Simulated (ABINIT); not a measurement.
# Phonons of CsH (Fm-3m) against volume, part 3 of 5

Wanted: mode Grüneisen parameters of CsH (Fm-3m).

ABINIT 10.8.3; DFT LDA, scalar-relativistic, plane waves, PseudoDojo norm-conserving pseudopotentials.

So far, highest frequency (cm⁻¹): step 9 (dispersion) 740.

The database entry behind the starting cell differs from later determinations by our own check (0.1 to 0.3 % short, probably kX units), so it need not match the best structure at ambient conditions.

## (10) Density of states

Sums over the zone need many more wavevectors than were solved, so the interpolation is sampled on a dense mesh.

Input file anaddb.abi:

```
ddb_filepath "all_DDB"
output_file "anaddb.abo"
outdata_prefix "anaddb"
ifcflag 1
ngqpt 2 2 2
nqshft 1
q1shft 0.0 0.0 0.0
asr 1
chneut 1
dipdip 1
dipquad 0
quadquad 0
prtdos 2
ng2qpt 13 13 13
dosdeltae 4.5563e-06
ntemper 11
temperinc 100.0
tempermin 0.0
```

The run is started by

```
> OMP_NUM_THREADS=1 anaddb anaddb.abi > anaddb.log
```

Numbers of over 12 decimals in the logs are rounded to 6 here.

anaddb.abo, the main output file:

```text
-outvars_anaddb: echo values of input variables ----------------------

 Flags :
     ifcflag         1
 Miscellaneous information :
         asr         1
 Interatomic Force Constants Inputs :
      dipdip         1
     dipquad         0
    quadquad         0
      ifcana         0
      ifcout         0
 Description of grid 1 :
        brav         1
       ngqpt         2         2         2
      nqshft         1
      q1shft
                     0.00000000E+00  0.00000000E+00  0.00000000E+00
 Phonon DOS information :
   dosdeltae  4.55630000E-06
    dossmear  4.55633525E-06
 Description of grid 2 (Fourier interp. or BZ sampling):
      ng2qpt        13        13        13
      ngrids         4
      q2shft         0.00000000E+00  0.00000000E+00  0.00000000E+00

================================================================================

 read the DDB information and perform some checks

  ==== Info on the Cryst% object ====
 Real(R)+Recip(G) space primitive vectors, cartesian coordinates (Bohr,Bohr^-1):
 R(1)= -5.7587431  0.0000000  5.7587431  G(1)= -0.0868245 -0.0868245  0.0868245
 R(2)=  0.0000000  5.7587431  5.7587431  G(2)=  0.0868245  0.0868245  0.0868245
 R(3)= -5.7587431  5.7587431  0.0000000  G(3)= -0.0868245  0.0868245 -0.0868245
 Unit cell volume ucvol=  3.8195579E+02 bohr^3
 Angles (23,13,12)=  6.00000000E+01  6.00000000E+01  6.00000000E+01 degrees
 Time-reversal symmetry is present
 Reduced atomic positions [iatom, xred, symbol]:
    1)    0.0000000  0.0000000  0.0000000  Cs
    2)    0.5000000  0.5000000  0.5000000   H

 DDB file with 3 blocks has been read.

================================================================================

 Dielectric Tensor and Effective Charges

 anaddb : Zero the imaginary part of the Dynamical Matrix at Gamma,
   and impose the ASR on the effective charges

 The violation of the charge neutrality conditions
 by the effective charges is as follows :
    atom        electric field
 displacement     direction
       1               1       -0.004324        0.000000
       1               2       -0.000000        0.000000
       1               3        0.000000        0.000000
       2               1       -0.000000        0.000000
       2               2       -0.004324        0.000000
       2               3        0.000000        0.000000
       3               1        0.000000        0.000000
       3               2       -0.000000        0.000000
       3               3       -0.004324        0.000000

 Effective charge tensors after
 imposition of the charge neutrality (if requested by user),
 and eventual restriction to some part :
   atom    displacement
         1         1    1.156715E+00   -3.402611E-17    3.411931E-17
         1         2   -3.402611E-17    1.156715E+00    3.393291E-17
         1         3    3.402611E-17   -3.402611E-17    1.156715E+00
         2         1   -1.156715E+00    3.402611E-17   -3.411931E-17
         2         2    3.402611E-17   -1.156715E+00   -3.393291E-17
         2         3   -3.402611E-17    3.402611E-17   -1.156715E+00
 Now, the imaginary part of the dynamical matrix is zeroed

================================================================================

 Calculation of the interatomic forces

       Homogeneous q point set in the B.Z.
 Grid q points  :        8
  1)   0.00000000E+00  0.00000000E+00  0.00000000E+00
  2)   5.00000000E-01  0.00000000E+00  0.00000000E+00
  3)   0.00000000E+00  5.00000000E-01  0.00000000E+00
  4)   5.00000000E-01  5.00000000E-01  0.00000000E+00
  5)   0.00000000E+00  0.00000000E+00  5.00000000E-01
  6)   5.00000000E-01  0.00000000E+00  5.00000000E-01
  7)   0.00000000E+00  5.00000000E-01  5.00000000E-01
  8)   5.00000000E-01  5.00000000E-01  5.00000000E-01

 The interatomic forces have been obtained

================================================================================

 Calculation of phonon density of states

 Average speed of sound partial sums:     0.7484908121E-03 (at units)
-                                   =           1.6375 [km/s]

 Debye frequency from partial sums:     0.4020984796E-03 (Ha)
-                                 =     0.2645680900E+01 (THz)
-Debye temperature from partial sums:     0.1269726574E+03 (K)

 Average speed of sound:     0.9104455348E-03 (at units)
-                      =           1.9918 [km/s]

 Debye frequency from DOS:     0.4891025506E-03 (Ha)
-                        =     0.3218140188E+01 (THz)
-Debye temperature from DOS:     0.1544463700E+03 (K)

-
```

The job ended after 1.6 s (1 thread of Arm Neoverse V1, shared host).

Read from the output:

```
share of modes beyond 3i cm⁻¹ on the dense interpolated mesh : 0
zero-point energy per atom                                   : 56.79 meV
heat capacity at 300 K                                       : 19.41 J/(mol atoms K)
vibrational entropy at 300 K                                 : 35.84 J/(mol atoms K)
```

The phonon density of states has structure finer than the step of the table below, so its rows give means over 50 cm⁻¹, whole bins alone (the curve runs from -30 to 770 cm⁻¹). Peaks (cm⁻¹: height): 40.0: 0.149, 60.0: 0.0861, 520.0: 0.0407.

Tetrahedra. Table of phonon density of states by wavenumber; means over each step:

```csv
wavenumber (cm⁻¹),phonon density of states (1/cm⁻¹/cell)
0,0.00240
50,0.0574
100,0
150,0
200,0
250,0
300,0
350,0
400,0
450,4.5e-4
500,0.0194
550,0.0229
600,0.00405
650,0.00497
700,0.00732
```

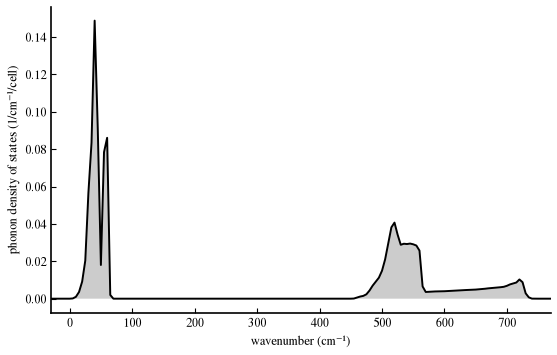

Phonon density of states against wavenumber.

Harmonic thermodynamic functions per atom, summed over the density of states scaled to three modes an atom; melting is ignored. Thermodynamic functions:

```csv
T (K),F_vib (meV/atom),S (J/mol-atom/K),C_V (J/mol-atom/K)
0,56.79,0,0
50,54.4,10.95,10.91
100,46.44,19.03,12.34
200,21.39,28.63,16.09
300,-12.15,35.84,19.41
400,-52.43,41.71,21.35
500,-98.27,46.61,22.48
600,-148.8,50.77,23.16
700,-203.3,54.38,23.6
800,-261.4,57.55,23.9
900,-322.5,60.38,24.11
1000,-386.4,62.92,24.26
```

At 300 K the heat capacity has reached 78 % of the Dulong-Petit value.

## (11) Self-consistent run for the response, volume × 0.98

First-order wavefunctions inherit every error of the ground state, hence the very tight tolvrs.

Input file gs.abi:

```
# ground state
tolvrs 1.0d-16
prtden 1
prtwf 1

# basis, mesh and filling
ecut 31.0
ngkpt 6 6 6
nshiftk 1
shiftk 0.0 0.0 0.0
istwfk *1
occopt 1
nband 5
nstep 100
diemac 9.0
prtebands 0
prtgsr 0

# cell and atoms
acell 3*1.0 Angstrom
rprim 
    -3.026942649 0.0 3.026942649
    0.0 3.026942649 3.026942649
    -3.026942649 3.026942649 0.0
ntypat 2
znucl 55 1
natom 2
typat 1 2
xred 
    0.0 0.0 0.0
    0.5 0.5 0.5
pp_dirpath "./pseudo"
pseudos "Cs.upf, H.upf"
```

The run is started by

```
> OMP_NUM_THREADS=1 mpirun -n 4 abinit gs.abi > gs.log
```

gs.abo, the main output file:

```text
[banners, grids, parts of the stress and lines that vanish by symmetry left out]
- input  file    -> gs.abi
- output file    -> gs.abo
- root for input  files -> gsi
[...]
Symmetries : space group Fm -3 m (#225); Bravais cF (face-center cubic)
[...]
mpw =        3119          nfft =       91125          nkpt =          16
[...]
== DATASET  1 ==================================================================
[...]
cutoff_energies: {ecut:  31.0, pawecutdg:  -1.0, }
[...]
ETOT  1  -24.002094363409    -2.400E+01 2.836E-02 2.345E+02
 ETOT  2  -24.027577220070    -2.548E-02 4.149E-05 3.499E+00
 ETOT  3  -24.028204846567    -6.276E-04 9.843E-06 2.239E-01
 ETOT  4  -24.028220936267    -1.609E-05 6.361E-07 3.248E-04
 ETOT  5  -24.028221002201    -6.593E-08 1.612E-08 5.702E-05
[...]
ETOT 13  -24.028221009025    -3.588E-13 4.651E-18 1.368E-16
 ETOT 14  -24.028221009025     2.380E-13 4.485E-19 3.937E-18
 At SCF step   14       vres2   =  3.94E-18 < tolvrs=  1.00E-16 =>converged.
[...]
sigma(1 1)= -7.54726397E-06  sigma(3 2)=  0.00000000E+00
  sigma(2 2)= -7.54726397E-06  sigma(3 1)=  0.00000000E+00
  sigma(3 3)= -7.54726397E-06  sigma(2 1)=  0.00000000E+00
[...]
convergence: {deltae:  2.380E-13, res2:  3.937E-18, residm:  4.485E-19, diffor: null, }
etotal    :  -2.40282210E+01
[...]
sigma(1 1)= -7.54726397E-06  sigma(3 2)=  0.00000000E+00
  sigma(2 2)= -7.54726397E-06  sigma(3 1)=  0.00000000E+00
  sigma(3 3)= -7.54726397E-06  sigma(2 1)=  0.00000000E+00
[...]
- sigma(1 1)= -2.22048172E-01  sigma(3 2)=  0.00000000E+00
- sigma(2 2)= -2.22048172E-01  sigma(3 1)=  0.00000000E+00
- sigma(3 3)= -2.22048172E-01  sigma(2 1)=  0.00000000E+00
[...]
fcart     -0.0000000000E+00 -0.0000000000E+00 -0.0000000000E+00
           strten     -7.5472639690E-06 -7.5472639690E-06 -7.5472639690E-06
================================================================================

[key lines of the parts left out:]
pressure_GPa:   2.2205E-01
```

Elapsed: 6.4 s, on 4 MPI ranks.

Read from the output:

```yaml
volume_per_atom: 27.73 Å³
pressure: 0.2220 GPa
```

## (12) Zone-centre response, volume × 0.98

The derivative of the wavefunctions by k comes first, since the response to a field is built on it; then the field and the displacements that symmetry doesn't supply are solved at q = 0.

It reads the wavefunctions written in step 11.

Input file dfpt_gamma.abi:

```
ndtset 2

# common to the responses
getwfk_filepath "gso_WFK"
kptopt 2
nqpt 1
qpt 0.0 0.0 0.0
asr 0
chneut 0

# d/dk
rfelfd1 2
rfdir1 1 1 1
iscf1 -3
tolwfr1 1.0d-20

# displacements, field
rfphon2 1
rfatpol2 1 2
rfdir2 1 1 1
rfelfd2 3
getddk2 1
tolvrs2 1.0d-10
prtwf2 0

# basis, mesh and filling
ecut 31.0
ngkpt 6 6 6
nshiftk 1
shiftk 0.0 0.0 0.0
istwfk *1
occopt 1
nband 5
nstep 100
diemac 9.0
prtebands 0
prtgsr 0

# cell and atoms
acell 3*1.0 Angstrom
rprim 
    -3.026942649 0.0 3.026942649
    0.0 3.026942649 3.026942649
    -3.026942649 3.026942649 0.0
ntypat 2
znucl 55 1
natom 2
typat 1 2
xred 
    0.0 0.0 0.0
    0.5 0.5 0.5
pp_dirpath "./pseudo"
pseudos "Cs.upf, H.upf"
```

The run is started by

```
> OMP_NUM_THREADS=1 mpirun -n 4 abinit dfpt_gamma.abi > dfpt_gamma.log
```

dfpt_gamma.abo, the main output file:

```text
[banners, grids, parts of the stress and lines that vanish by symmetry left out]
- input  file    -> dfpt_gamma.abi
- output file    -> dfpt_gamma.abo
- root for input  files -> dfpt_gammai
[...]
DATASET    1 : space group Fm -3 m (#225); Bravais cF (face-center cubic)
[...]
nfft =       91125          nkpt =         112
[...]
DATASET    2 : space group Fm -3 m (#225); Bravais cF (face-center cubic)
[...]
nfft =       91125          nkpt =         112
[...]
== DATASET  1 ==================================================================
[...]
cutoff_energies: {ecut:  31.0, pawecutdg:  -1.0, }
[...]
-  1.00000   1.00000  180309                  znucl, zion, pspdat
[...]
Perturbation : derivative vs k along direction   1
[...]
-ETOT  1  -10.288919360808     -1.029E+01 9.220E-02 0.000E+00
 ETOT  2  -10.295175957544     -6.257E-03 5.150E-04 0.000E+00
[...]
3    4   3    2        -1.1648069561         0.0000000000
  Phonon wavevector (reduced coordinates) :  0.00000  0.00000  0.00000
 Phonon energies in Hartree :
[...]
Phonon frequencies in cm-1    :
-  4.234382E-02  4.234487E-02  4.234797E-02  4.674364E+02  4.674364E+02
-  4.674364E+02
  Phonon at Gamma, with non-analyticity in the
[...]
Phonon energies in Hartree :
[...]
Phonon frequencies in cm-1    :
-  4.234382E-02  4.234487E-02  1.342983E-01  4.674364E+02  4.674364E+02
-  7.367814E+02
  Phonon at Gamma, with non-analyticity in the
[...]
Phonon energies in Hartree :
[...]
Phonon frequencies in cm-1    :
-  4.234382E-02  4.234797E-02  1.342974E-01  4.674364E+02  4.674364E+02
-  7.367814E+02
  Phonon at Gamma, with non-analyticity in the
[...]
Phonon energies in Hartree :
[...]
Phonon frequencies in cm-1    :
-  4.234487E-02  4.234797E-02  1.342970E-01  4.674364E+02  4.674364E+02
-  7.367814E+02
[...]
fcart2     0.0000000000E+00  0.0000000000E+00  0.0000000000E+00
           strten2     0.0000000000E+00  0.0000000000E+00  0.0000000000E+00
================================================================================
```

Run time: 2.1 min. Hardware: 4 MPI ranks.

Read from the output:

```yaml
miss_of_the_charge_sum_rule: 0.004753 e
largest_acoustic_frequency_at_the_zone_centre_before_the_sum_rule: 0.04 cm⁻¹
highest_optical_zone_centre_mode_no_lo_to_term: 467.4 cm⁻¹
lowest_optical_zone_centre_mode: 467.4 cm⁻¹
mean_high_frequency_dielectric_constant: 3.709
largest_born_charge_in_size_third_of_the_trace: 1.165 e
```

Born charge (rows field, columns displacement), before the sum rule (e), principal values of the symmetric part by kind of site:

```csv
atom,atoms with these values,low,middle,high,mean
Cs1,1,1.16,1.16,1.16,1.16
H2,1,-1.16,-1.16,-1.16,-1.16
```

In full for Cs1:

```
1.16 0.00 0.00
0.00 1.16 0.00
0.00 0.00 1.16
```

## (13) Linear response on the mesh, volume × 0.98

Linear response treats each wavevector in the unit cell, with no supercell; the 2×2×2 mesh fixes the range of the force constants to be had.

Input file dfpt_q.abi:

```
ndtset 2

# wavevectors
qpt1 0.5 0.0 0.0
qpt2 0.5 0.5 0.0

# displacements
getwfk_filepath "gso_WFK"
getwfq_filepath "gso_WFK"
kptopt 3
nqpt 1
rfphon 1
rfatpol 1 2
rfdir 1 1 1
tolvrs 1.0d-10
prtwf 0

# basis, mesh and filling
ecut 31.0
ngkpt 6 6 6
nshiftk 1
shiftk 0.0 0.0 0.0
istwfk *1
occopt 1
nband 5
nstep 100
diemac 9.0
prtebands 0
prtgsr 0

# cell and atoms
acell 3*1.0 Angstrom
rprim 
    -3.026942649 0.0 3.026942649
    0.0 3.026942649 3.026942649
    -3.026942649 3.026942649 0.0
ntypat 2
znucl 55 1
natom 2
typat 1 2
xred 
    0.0 0.0 0.0
    0.5 0.5 0.5
pp_dirpath "./pseudo"
pseudos "Cs.upf, H.upf"
```

The run is started by

```
> OMP_NUM_THREADS=1 mpirun -n 4 abinit dfpt_q.abi > dfpt_q.log
```

dfpt_q.abo, the main output file:

```text
[banners, grids, parts of the stress and lines that vanish by symmetry left out]
- input  file    -> dfpt_q.abi
- output file    -> dfpt_q.abo
- root for input  files -> dfpt_qi
[...]
DATASET    1 : space group Fm -3 m (#225); Bravais cF (face-center cubic)
[...]
nfft =       91125          nkpt =         216
[...]
DATASET    2 : space group Fm -3 m (#225); Bravais cF (face-center cubic)
[...]
nfft =       91125          nkpt =         216
[...]
== DATASET  1 ==================================================================
[...]
cutoff_energies: {ecut:  31.0, pawecutdg:  -1.0, }
[...]
Perturbation : displacement of atom   1   along direction   1
[...]
-ETOT  1   1.549138     -7.199E+02 3.043E+00 2.018E+03
 ETOT  2   1.130981     -4.182E-01 7.097E-03 3.890E+01
 ETOT  3   1.125969     -5.012E-03 2.936E-04 6.872E+01
 ETOT  4   1.122501     -3.468E-03 2.692E-05 3.409E-01
 ETOT  5   1.122461     -4.012E-05 3.406E-06 8.563E-02
[...]
== DATASET  2 ==================================================================
[...]
cutoff_energies: {ecut:  31.0, pawecutdg:  -1.0, }
[...]
Perturbation : displacement of atom   1   along direction   1
[...]
-ETOT  1   1.379416     -6.842E+02 3.037E+00 6.489E+02
[...]
At SCF step   10       vres2   =  7.90E-11 < tolvrs=  1.00E-10 =>converged.
[...]
Perturbation : displacement of atom   2   along direction   1
[...]
-ETOT  1   1.310284     -6.245E+01 2.767E-01 7.295E+03
[...]
ETOT 11  0.641260      5.969E-13 1.809E-13 1.210E-10
 ETOT 12  0.641260     -5.414E-12 1.348E-14 2.635E-12
 At SCF step   12       vres2   =  2.63E-12 < tolvrs=  1.00E-10 =>converged.
[...]
Phonon wavevector (reduced coordinates) :  0.50000  0.50000  0.00000
 Phonon energies in Hartree :
[...]
Phonon frequencies in cm-1    :
-  2.543753E+01  2.543753E+01  5.602105E+01  4.854954E+02  4.854954E+02
-  5.297090E+02
[...]
strten1     0.0000000000E+00  0.0000000000E+00  0.0000000000E+00
           strten2     0.0000000000E+00  0.0000000000E+00  0.0000000000E+00
================================================================================
```

It took 3.3 min on 4 MPI ranks.

Read from the output:

```yaml
lowest_mode_on_the_q_mesh_acoustic_ones_at_the_zone_centre_apart: 25.44 cm⁻¹
```

Frequencies (cm⁻¹) before the sum rule at the irreducible wavevectors but Γ, which is solved apart; negative means imaginary. Frequencies by wavevector:

```csv
q (fractions),star,mode 1,mode 2,mode 3,mode 4,mode 5,mode 6
0.5 0 0,4,43.04,43.04,64.72,584.9,584.9,753.3
0.5 0.5 0,3,25.44,25.44,56.02,485.5,485.5,529.7
```

## (14) Interpolated phonon bands, volume × 0.98

anaddb transforms the dynamical matrices to force constants, with the dipole-dipole part treated apart, and back along the path; points of the mesh come back as solved, but for the sum rule and, in polar crystals, the LO-TO term at Γ; the rest is interpolation.

Input file anaddb.abi:

```
ddb_filepath "all_DDB"
output_file "anaddb.abo"
outdata_prefix "anaddb"
ifcflag 1
ngqpt 2 2 2
nqshft 1
q1shft 0.0 0.0 0.0
asr 1
chneut 1
dipdip 1
dipquad 0
quadquad 0
enunit 0
eivec 0
nph1l 62
qph1l 
    0.0 5.0d-06 5.0d-06 1.0
    0.0 0.05 0.05 1.0
    0.0 0.1 0.1 1.0
    0.0 0.15 0.15 1.0
    0.0 0.2 0.2 1.0
    0.0 0.25 0.25 1.0
    0.0 0.3 0.3 1.0
    0.0 0.35 0.35 1.0
    0.0 0.4 0.4 1.0
    0.0 0.45 0.45 1.0
    0.0 0.5 0.5 1.0
    0.0 0.5125 0.4875 1.0
    0.0 0.525 0.475 1.0
    0.0 0.5375 0.4625 1.0
    0.0 0.55 0.45 1.0
    0.0 0.5625 0.4375 1.0
    0.0 0.575 0.425 1.0
    0.0 0.5875 0.4125 1.0
    0.0 0.6 0.4 1.0
    0.0 0.6125 0.3875 1.0
    0.0 0.625 0.375 1.0
    -0.375 0.375 0.0 1.0
    -0.3375 0.3375 0.0 1.0
    -0.3 0.3 0.0 1.0
    -0.2625 0.2625 0.0 1.0
    -0.225 0.225 0.0 1.0
    -0.1875 0.1875 0.0 1.0
    -0.15 0.15 0.0 1.0
    -0.1125 0.1125 0.0 1.0
    -0.075 0.075 0.0 1.0
    -0.0375 0.0375 0.0 1.0
    0.0 5.0d-06 0.0 1.0
    0.0 0.05 0.0 1.0
    0.0 0.1 0.0 1.0
    0.0 0.15 0.0 1.0
    0.0 0.2 0.0 1.0
    0.0 0.25 0.0 1.0
    0.0 0.3 0.0 1.0
    0.0 0.35 0.0 1.0
    0.0 0.4 0.0 1.0
    0.0 0.45 0.0 1.0
    0.0 0.5 0.0 1.0
    -0.025 0.5 0.025 1.0
    -0.05 0.5 0.05 1.0
    -0.075 0.5 0.075 1.0
    -0.1 0.5 0.1 1.0
    -0.125 0.5 0.125 1.0
    -0.15 0.5 0.15 1.0
    -0.175 0.5 0.175 1.0
    -0.2 0.5 0.2 1.0
    -0.225 0.5 0.225 1.0
    -0.25 0.5 0.25 1.0
    -0.225 0.5 0.275 1.0
    -0.2 0.5 0.3 1.0
    -0.175 0.5 0.325 1.0
    -0.15 0.5 0.35 1.0
    -0.125 0.5 0.375 1.0
    -0.1 0.5 0.4 1.0
    -0.075 0.5 0.425 1.0
    -0.05 0.5 0.45 1.0
    -0.025 0.5 0.475 1.0
    0.0 0.5 0.5 1.0
```

Input file mrgddb.in:

```
all_DDB
merged
3
dfpt_gammao_DS2_DDB
dfpt_qo_DS1_DDB
dfpt_qo_DS2_DDB
```

The run is started by

```
> mrgddb < mrgddb.in > mrgddb.log
> OMP_NUM_THREADS=1 anaddb anaddb.abi > anaddb.log
```

anaddb.abo, the main output file:

```text
[banners, grids, parts of the stress and lines that vanish by symmetry left out]
-outvars_anaddb: echo values of input variables ----------------------

 Flags :
[...]
Dielectric Tensor and Effective Charges
[...]
Effective charge tensors after
[...]
Phonon wavevector (reduced coordinates) :  0.00000  0.00001  0.00001
 Phonon energies in Hartree :
[...]
Phonon frequencies in cm-1    :
-  0.000000E+00  0.000000E+00  0.000000E+00  4.674358E+02  4.674358E+02
-  7.358967E+02
[...]
Phonon wavevector (reduced coordinates) :  0.00000  0.05000  0.05000
 Phonon energies in Hartree :
[...]
Phonon frequencies in cm-1    :
-  6.671838E+00  6.671838E+00  1.560062E+01  4.728221E+02  4.728221E+02
-  7.347749E+02
[...]
Phonon wavevector (reduced coordinates) :  0.00000  0.10000  0.10000
 Phonon energies in Hartree :
[...]
Phonon frequencies in cm-1    :
-  1.260368E+01  1.260368E+01  3.002106E+01  4.867700E+02  4.867700E+02
-  7.305913E+02
[...]
Phonon energies in Hartree :
[...]
Phonon frequencies in cm-1    :
-  4.261019E+01  4.419084E+01  6.254375E+01  5.705168E+02  5.787310E+02
-  7.200680E+02
  Phonon wavevector (reduced coordinates) : -0.10000  0.50000  0.10000
 Phonon energies in Hartree :
[...]
Phonon frequencies in cm-1    :
-  4.239278E+01  4.473524E+01  6.090200E+01  5.610738E+02  5.741301E+02
-  6.966567E+02
  Phonon wavevector (reduced coordinates) : -0.12500  0.50000  0.12500
 Phonon energies in Hartree :
[...]
Phonon frequencies in cm-1    :
-  4.224841E+01  4.509752E+01  5.887656E+01  5.511127E+02  5.686254E+02
-  6.695068E+02
  Phonon wavevector (reduced coordinates) : -0.15000  0.50000  0.15000
 Phonon energies in Hartree :
[...]
Phonon frequencies in cm-1    :
[...]
Phonon wavevector (reduced coordinates) : -0.02500  0.50000  0.47500
 Phonon energies in Hartree :
[...]
Phonon frequencies in cm-1    :
-  2.581787E+01  2.645884E+01  5.588247E+01  4.868502E+02  4.870767E+02
-  5.304044E+02
  Phonon wavevector (reduced coordinates) :  0.00000  0.50000  0.50000
 Phonon energies in Hartree :
[...]
Phonon frequencies in cm-1    :
-  2.543750E+01  2.543750E+01  5.602106E+01  4.854949E+02  4.854949E+02
-  5.297086E+02
-
```

The job ended after 0.63 s (1 thread).

Anaddb, dipole-dipole term. Phonon branches along the path, in cm⁻¹:

```csv
point,branch 1,branch 2,branch 3,branch 4,branch 5,branch 6
Γ,0,0,0,467,467,736
X,25,25,56,486,486,530
U,37,49,50,516,558,572
jump to K,37,49,50,516,558,572
Γ,0,0,0,467,467,736
L,43,43,65,585,585,753
W,44,44,49,547,548,548
X,25,25,56,486,486,530
```

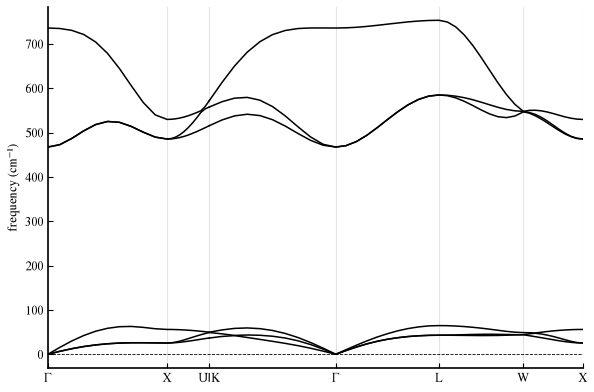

Phonon branches along the path.

(Part 3 of 5 ends here.)

[Host names and launcher messages were left out of these logs when they were recorded.]

[Logs are printed without paths, hosts, clocks, repeated set-up lines and the standing remarks that a program may print on its own settings, such as how far it seeks lower states.]

[Hosts, paths, dates, database ids (printed as entryN), source tags and the programs' standing remarks are cut or masked in the printed files.]
